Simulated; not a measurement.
# C_Sr in SrO (Fm-3m), charge +2, part 2 of 3

One charge state (+2) of a substitutional impurity in SrO (Fm-3m), run in a cell of 54 host atoms with 1 Sr taken out and 1 C put in.

Plane-wave PAW DFT, r2SCAN; relaxation and single points of a defect supercell at fixed charge in a uniform background.

So far. Step 2 (Relaxing the atoms, r2SCAN): After 80 cycles the residual stands at 0.064, against 0.072 at cycle 41 and a least value of 0.055. The cap of 80 cycles in the input ended the loop.

## (3) Relaxing the atoms

Level of this step: plane-wave PAW DFT, r2SCAN; relaxation of all atoms of a defect supercell at fixed charge in a uniform background; PAW set soft_1.

Random displacements of about 0.05 Å break the site symmetry at the start, so that the relaxation can reach a distorted minimum if there is one. Forces are taken at one point at (¼, ¼, ¼). The cell holds 2 electrons fewer than the neutral one, with a uniform background that keeps it neutral on the whole.

The mend: a small smearing, so that levels that cross can share an electron.

qp2.relax_smeared/input.yaml

```yaml
crystal:
  lattice:
    - [0.0, 2.58013597, 2.58013597]
    - [2.58013597, 0.0, 2.58013597]
    - [2.58013597, 2.58013597, 0.0]
  atoms:
    - { symbol: Sr, position: [0.5, 0.5, 0.5] }
    - { symbol: O, position: [0.0, 0.0, 0.0] }
  supercell: [3, 3, 3]
  defects: [{ substitution: { at: 26, symbol: C } }]
total_charge: 2
basis:
  ecutwfc: 500
  xc_grid: 2
hamiltonian:
  xc: r2scan
  pseudopotentials: { kind: paw, paw: { folder: soft_1 } }
kpoints:
  mp_grid: { grid: [1, 1, 1], shift: [0.25, 0.25, 0.25] }
scf:
  occupations: { method: fermi_dirac, width: 0.01 }
  max_iter: 80
output:
  forces: true
  charged_corrections: { epsilon: 3.86, static_epsilon: 21.43 }
relax:
  f_tol: 0.02
  max_steps: 80
  random_displacement: { amplitude: 0.05, seed: 3468 }
checkpoint:
  write: "../qp2.relax_smeared.run"
  compress: false
  write_wavefunctions: true
  write_every: 100000
```

On the command line:

```bash
> dft run input.yaml --threads 8 --pin off --max-ram 15073MiB --backend cpu --events-out ev --progress --plain --runs-dir out
```

Numbers of over 12 decimals in the logs are rounded to 6 here.

The log of the run:

```text
[...]
Crystal: 54 atoms, lattice volume = 927.516 Å³
Basis set: ecut = 500 eV, 23505 PW (Γ), exchange–correlation on 160×160×160 points (8 copies of the dense FFT grid, shifted against one another)
Bands: 266, of which v1, the nominal top of the filled ones, is band 212 counted from 1 (211 counted from 0)
Symmetry: 1 space group operations
k-points: 1
[...]
SCF iter   1: F=—  HF=-108143.048119 eV  |F-HF|=—  |Δ(HF+E_count)|=         —  Δρ=7.86e-2  dr2=9.93e1  dr2_τ=2.85e0  ethr=3.10e-3  ⟨swp⟩=11.0  Hψ=1591  notcnv=0  defer=35
[...]
SCF iter  21: F=-108128.076462 eV  HF=-108128.076466 eV  |F-HF|=4.02e-6  |Δ(HF+E_count)|=   1.46e-7  Δρ=2.01e-5  dr2=5.05e-6  dr2_τ=3.77e-7  ethr=2.36e-9  ⟨swp⟩=3.0  Hψ=696  notcnv=0
SCF 1 converged in 21 iterations: F = -108128.076462 eV  dr2 = 5.05e-6
[...]
relax step   1: F+E_penalty+E_count = -108128.07646153 eV  Δ(F+E_penalty+E_count) = +0.000e0 eV  max|allowed force component| = 9.030e-1 eV/Å  Δτ_max = 0.0000 Å  (21 SCF iters, dr2 threshold 1.00e-5 eV, accepted)
[... the SCF cycles and remarks between the steps are left out from here to the last step ...]
relax step   2: F+E_penalty+E_count = -108128.30906956 eV  Δ(F+E_penalty+E_count) = -2.326e-1 eV  max|allowed force component| = 9.160e-1 eV/Å  Δτ_max = 0.1948 Å  (22 SCF iters, dr2 threshold 5.10e-5 eV, accepted)
relax step   3: F+E_penalty+E_count = -108128.74849950 eV  Δ(F+E_penalty+E_count) = -4.394e-1 eV  max|allowed force component| = 3.233e-1 eV/Å  Δτ_max = 0.0813 Å  (17 SCF iters, dr2 threshold 5.24e-5 eV, accepted)
relax step   4: F+E_penalty+E_count = -108128.92296142 eV  Δ(F+E_penalty+E_count) = -1.745e-1 eV  max|allowed force component| = 9.862e-1 eV/Å  Δτ_max = 0.1950 Å  (16 SCF iters, dr2 threshold 1.30e-5 eV, accepted)
relax step   5: F+E_penalty+E_count = -108129.40474894 eV  Δ(F+E_penalty+E_count) = -4.818e-1 eV  max|allowed force component| = 1.954e0 eV/Å  Δτ_max = 0.1992 Å  (17 SCF iters, dr2 threshold 1.00e-4 eV, accepted)
relax step   6: F+E_penalty+E_count = -108130.64312917 eV  Δ(F+E_penalty+E_count) = -1.238e0 eV  max|allowed force component| = 3.855e0 eV/Å  Δτ_max = 0.1948 Å  (16 SCF iters, dr2 threshold 1.00e-4 eV, accepted)
relax step   7: F+E_penalty+E_count = -108132.43716620 eV  Δ(F+E_penalty+E_count) = -1.794e0 eV  max|allowed force component| = 5.282e0 eV/Å  Δτ_max = 0.1998 Å  (16 SCF iters, dr2 threshold 1.00e-4 eV, accepted)
relax step   8: F+E_penalty+E_count = -108131.78831236 eV  Δ(F+E_penalty+E_count) = +6.489e-1 eV  max|allowed force component| = 2.164e1 eV/Å  Δτ_max = 0.1988 Å  (13 SCF iters, dr2 threshold 1.00e-4 eV, rejected (line search))
relax step   9: F+E_penalty+E_count = -108133.14154337 eV  Δ(F+E_penalty+E_count) = -7.044e-1 eV  max|allowed force component| = 3.906e0 eV/Å  Δτ_max = 0.0965 Å  (23 SCF iters, accepted)
relax step  10: F+E_penalty+E_count = -108133.42111085 eV  Δ(F+E_penalty+E_count) = -2.796e-1 eV  max|allowed force component| = 3.130e0 eV/Å  Δτ_max = 0.0973 Å  (13 SCF iters, dr2 threshold 1.00e-4 eV, accepted)
relax step  11: F+E_penalty+E_count = -108133.65476883 eV  Δ(F+E_penalty+E_count) = -2.337e-1 eV  max|allowed force component| = 6.407e-1 eV/Å  Δτ_max = 0.1461 Å  (14 SCF iters, dr2 threshold 1.00e-4 eV, accepted)
relax step  12: F+E_penalty+E_count = -108133.96534965 eV  Δ(F+E_penalty+E_count) = -3.106e-1 eV  max|allowed force component| = 1.503e0 eV/Å  Δτ_max = 0.1959 Å  (17 SCF iters, dr2 threshold 2.57e-5 eV, accepted)
relax step  13: F+E_penalty+E_count = -108134.47410432 eV  Δ(F+E_penalty+E_count) = -5.088e-1 eV  max|allowed force component| = 2.870e0 eV/Å  Δτ_max = 0.1956 Å  (11 SCF iters, dr2 threshold 1.00e-4 eV, accepted)
relax step  14: F+E_penalty+E_count = -108135.24516372 eV  Δ(F+E_penalty+E_count) = -7.711e-1 eV  max|allowed force component| = 3.812e0 eV/Å  Δτ_max = 0.1958 Å  (10 SCF iters, dr2 threshold 1.00e-4 eV, accepted)
relax step  15: F+E_penalty+E_count = -108136.49033101 eV  Δ(F+E_penalty+E_count) = -1.245e0 eV  max|allowed force component| = 4.696e0 eV/Å  Δτ_max = 0.2000 Å  (7 SCF iters, dr2 threshold 1.00e-4 eV, accepted)
relax step  16: F+E_penalty+E_count = -108138.05863688 eV  Δ(F+E_penalty+E_count) = -1.568e0 eV  max|allowed force component| = 3.999e0 eV/Å  Δτ_max = 0.2000 Å  (7 SCF iters, dr2 threshold 1.00e-4 eV, accepted)
relax step  17: F+E_penalty+E_count = -108139.31303962 eV  Δ(F+E_penalty+E_count) = -1.254e0 eV  max|allowed force component| = 1.781e0 eV/Å  Δτ_max = 0.1948 Å  (6 SCF iters, dr2 threshold 1.00e-4 eV, accepted)
relax step  18: F+E_penalty+E_count = -108139.61270359 eV  Δ(F+E_penalty+E_count) = -2.997e-1 eV  max|allowed force component| = 8.681e-1 eV/Å  Δτ_max = 0.2000 Å  (6 SCF iters, dr2 threshold 1.00e-4 eV, accepted)
relax step  19: F+E_penalty+E_count = -108139.40208800 eV  Δ(F+E_penalty+E_count) = +2.106e-1 eV  max|allowed force component| = 8.503e-1 eV/Å  Δτ_max = 0.2000 Å  (6 SCF iters, dr2 threshold 1.00e-4 eV, rejected (line search))
relax step  20: F+E_penalty+E_count = -108139.69839506 eV  Δ(F+E_penalty+E_count) = -8.569e-2 eV  max|allowed force component| = 2.981e-1 eV/Å  Δτ_max = 0.1000 Å  (9 SCF iters, accepted)
relax step  21: F+E_penalty+E_count = -108139.71562296 eV  Δ(F+E_penalty+E_count) = -1.723e-2 eV  max|allowed force component| = 2.004e-2 eV/Å  Δτ_max = 0.0653 Å  (6 SCF iters, dr2 threshold 1.05e-5 eV, accepted)
relax step  22: F+E_penalty+E_count = -108139.71562514 eV  Δ(F+E_penalty+E_count) = -2.188e-6 eV  max|allowed force component| = 2.018e-2 eV/Å  Δτ_max = 0.0000 Å  (4 SCF iters, accepted)
SCF iter   1: F=—  HF=-108139.713320 eV  |F-HF|=—  |Δ(HF+E_count)|=         —  Δρ=4.75e-4  dr2=7.85e-4  dr2_τ=6.86e-3  ethr=1.92e-6  ⟨swp⟩=6.0  Hψ=723  notcnv=0  defer=50
[...]
SCF iter   6: F=-108139.715779 eV  HF=-108139.715779 eV  |F-HF|=1.20e-8  |Δ(HF+E_count)|=   1.22e-8  Δρ=2.99e-6  dr2=6.02e-8  dr2_τ=6.48e-9  ethr=2.36e-11  ⟨swp⟩=4.0  Hψ=1108  notcnv=0
SCF 23 converged in 6 iterations: F = -108139.715779 eV  dr2 = 6.02e-8
relax step  23: F+E_penalty+E_count = -108139.71577935 eV  Δ(F+E_penalty+E_count) = -1.542e-4 eV  max|allowed force component| = 4.664e-3 eV/Å  Δτ_max = 0.0074 Å  (6 SCF iters, accepted)
NSCF: frozen V_eff on 1 k-points
the band table was solved once a step of the walk had ended and its energy, with any forces and stress, was formed, with the checks that follow a solve (1287 applications of the Hamiltonian). They found nothing against the state; [...]
iter 1 solved again at ethr=1.42e-11 eV; its pass at ethr=3.10e-3 eV (dr2=6.04e-8 eV) is discarded
[...]
SCF iter   2: F=-108139.715779 eV  HF=-108139.715779 eV  |F-HF|=1.07e-8  |Δ(HF+E_count)|=   1.36e-8  Δρ=1.61e-6  dr2=2.10e-8  dr2_τ=1.55e-9  ethr=1.42e-11  ⟨swp⟩=4.0  Hψ=748  notcnv=0
SCF 24 converged in 2 iterations: F = -108139.715779 eV  dr2 = 2.10e-8
[...]
SCF converged after 2 iterations
Free energy (F): -108139.715779 eV
[...]
Internal energy: -108139.715779 eV  (E = F + TS)
E sigma→0 (E₀):  -108139.715779 eV
Fermi energy:    9.312988 eV
[...]
--- Forces (eV/Å), atoms counted from 1 ---
  atom   1  Sr    -0.00019528    -0.00027151     0.00010138
  atom   2  O     -0.00036659    -0.00099890    -0.00009551
  [... 6 atoms left out ...]
  atom   9  Sr    -0.00011184     0.00067464     0.00057319
  [... 1 atom left out ...]
  atom  11  Sr    -0.00001438     0.00083183    -0.00107540
  [... 3 atoms left out ...]
  atom  15  Sr    -0.00037281     0.00082912     0.00036126
  [... 11 atoms left out ...]
  atom  27  C      0.00274299     0.00215778     0.00477715
  [... 2 atoms left out ...]
  atom  30  O     -0.00058352    -0.00182518    -0.00327492
  [... 3 atoms left out ...]
  atom  34  O     -0.00041661    -0.00100726     0.00059803
  [... 1 atom left out ...]
  atom  36  O      0.00133145    -0.00356129    -0.00261999
  [... 9 atoms left out ...]
  atom  46  O     -0.00049603     0.00007065     0.00026370
  [... 1 atom left out ...]
  atom  48  O     -0.00388788     0.00109868    -0.00138534
  [... 3 atoms left out ...]
  atom  52  O     -0.00005330     0.00004579    -0.00090558
  [... 2 atoms left out ...]
  max |Σ_I F_I| component: 4.45e-3 eV/Å
--- Charged-cell corrections in eV (Makov–Payne, q = +2.000 e, ε = 21.430) ---
  F (periodic)     = -108139.715779  (uncorrected; the corrections below are reported, never added to it)
  E_corr1          = +0.398008  (monopole, q²α_M/2εL)
  F Makov-Payne    = -108139.317771  (F + E_corr1; no measured alignment; for a localised charge, not one spread in a band: unchecked)
  no potential alignment in this run, which stands beside a crystal: run the host's input off dft write-host-input, and read the two finished runs by dft place-levels (neither reads a slab, a wire or a sheet, whose cell leaves a vacuum)
--- Band table (eV) ---
[...]
--- Relaxed structure (23 steps of the walk, 21 accepted, 0 SCFs on fresh bases) ---
  F+E_penalty+E_count = -108139.71577935 eV   max|allowed force component| = 4.664e-3 eV/Å
  atoms:
    - { symbol: Sr, position: [0.165558, 0.165855, 0.169348] }
    - { symbol: O, position: [0.005626, 0.005898, -0.016244] }
    [... 6 atoms left out ...]
    - { symbol: Sr, position: [0.167522, 0.511645, 0.490473] }
    [... 1 atom left out ...]
    - { symbol: Sr, position: [0.149007, 0.500316, 0.851503] }
    [... 3 atoms left out ...]
    - { symbol: Sr, position: [0.167544, 0.831525, 0.490503] }
    [... 11 atoms left out ...]
    - { symbol: C, position: [0.455501, 0.455721, 0.634287] }
    [... 2 atoms left out ...]
    - { symbol: O, position: [0.384990, 0.385197, 0.640277] }
    [... 3 atoms left out ...]
    - { symbol: O, position: [0.316886, 0.683637, 0.317000] }
    [... 1 atom left out ...]
    - { symbol: O, position: [0.384974, 0.590769, 0.640279] }
    [... 9 atoms left out ...]
    - { symbol: O, position: [0.683342, 0.317200, 0.316973] }
    [... 1 atom left out ...]
    - { symbol: O, position: [0.590537, 0.385182, 0.640318] }
    [... 3 atoms left out ...]
    - { symbol: O, position: [0.683312, 0.683612, 0.316939] }
    [... 2 atoms left out ...]
```

Wall time 5.7 min (8 threads of Arm Neoverse V1, shared host); peak memory 2.3 GiB; 43 min of CPU time.

Relaxation path (22 of 23):

| step | energy less that of the first step (eV) | largest force component (eV/Å) |
| --- | --- | --- |
| 1 | 0.0000 | 0.9030 |
| 2 | -0.2326 | 0.9160 |
| 3 | -0.6720 | 0.3233 |
| 4 | -0.8465 | 0.9862 |
| 5 | -1.3283 | 1.9544 |
| 6 | -2.5667 | 3.8554 |
| 7 | -4.3607 | 5.2823 |
| 8 | -3.7119 | 21.6370 |
| 9 | -5.0651 | 3.9059 |
| 10 | -5.3446 | 3.1297 |
| 11 | -5.5783 | 0.6407 |
| 13 | -6.3976 | 2.8698 |
| 14 | -7.1687 | 3.8119 |
| 15 | -8.4139 | 4.6961 |
| 16 | -9.9822 | 3.9993 |
| 17 | -11.2366 | 1.7805 |
| 18 | -11.5362 | 0.8681 |
| 19 | -11.3256 | 0.8503 |
| 20 | -11.6219 | 0.2981 |
| 21 | -11.6392 | 0.0200 |
| 22 | -11.6392 | 0.0202 |
| 23 | -11.6393 | 0.0047 |

Relaxation steps 8, 19 were tried and not accepted.

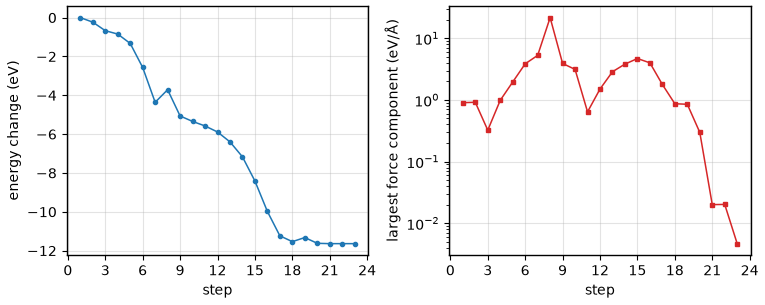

Energy and largest force along the relaxation.

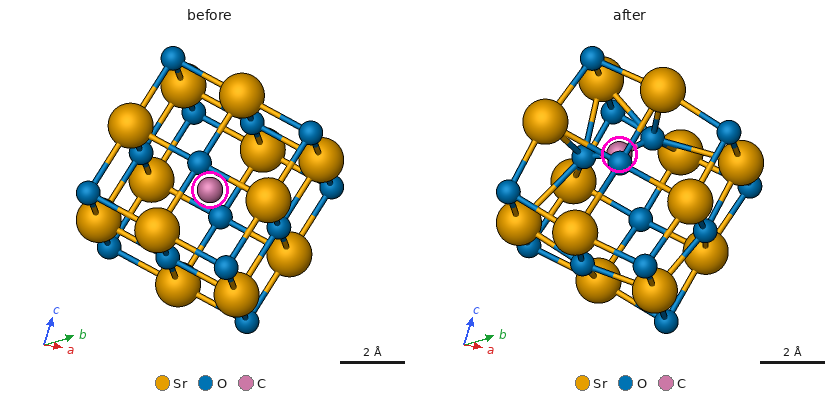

Before and after: the atoms that start within 5 Å of the centre. C27, which moves most, is ringed if it is among them.

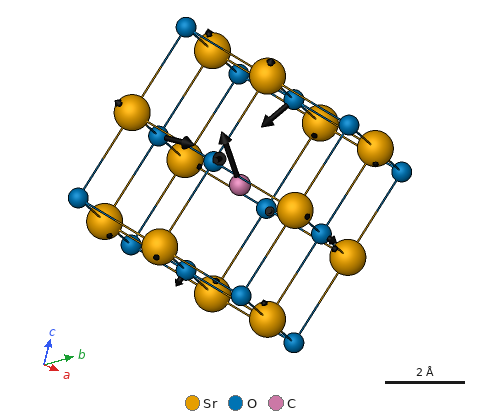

Displacements in the relaxation from the typed sites near the centre, scaled, the mean shift taken out; the longest in the cell stands for 1.20 Å.

The atoms that moved most (Å, from the sites as typed, ahead of the random displacement, the mean shift of all atoms taken out):

| atom | dx | dy | dz | length |
| --- | --- | --- | --- | --- |
| C27 | 0.693 | 0.694 | -0.693 | 1.201 |
| O30 | 0.194 | 0.194 | 0.796 | 0.842 |
| O36 | -0.795 | 0.194 | -0.193 | 0.841 |
| O48 | 0.194 | -0.794 | -0.193 | 0.840 |
| O46 | -0.255 | 0.001 | -0.001 | 0.255 |
| O34 | 0.001 | -0.255 | -0.001 | 0.255 |
| O52 | 0.001 | 0.001 | 0.255 | 0.255 |
| Sr29 | 0.140 | 0.141 | -0.002 | 0.199 |

The largest force component ends at 0.0047 eV/Å, within the tolerance of 0.02 eV/Å. The energy fell by 11.64 eV, counted from the randomly displaced start.

Neighbours of C27 at the end:

| atom | distance (Å) |
| --- | --- |
| O30 | 1.300 |
| O36 | 1.300 |
| O48 | 1.300 |
| Sr23 | 2.948 |
| Sr11 | 2.949 |
| Sr29 | 2.949 |
| O26 | 3.246 |
| O52 | 3.661 |
| O46 | 3.662 |
| O34 | 3.662 |

Among the atoms that came to bonding distance: O30–C27 1.30 Å (from 2.58); O36–C27 1.30 Å (from 2.58); O48–C27 1.30 Å (from 2.58).

(Continued in part 3 of 3.)

[Logs are printed without paths, hosts, clocks, repeated set-up lines and the standing remarks that a program may print on its own settings, such as how far it seeks lower states.]

[Hosts, paths, dates, database ids (printed as entryN), source tags and the programs' standing remarks are cut or masked in the printed files.]

[A defect's name tells the site on which it was built; relaxed atoms can leave that site.]

[For some hosts the program warned that the k-mesh of the response run may be too coarse for force constants and the static dielectric constant; such warnings are not shown here.]
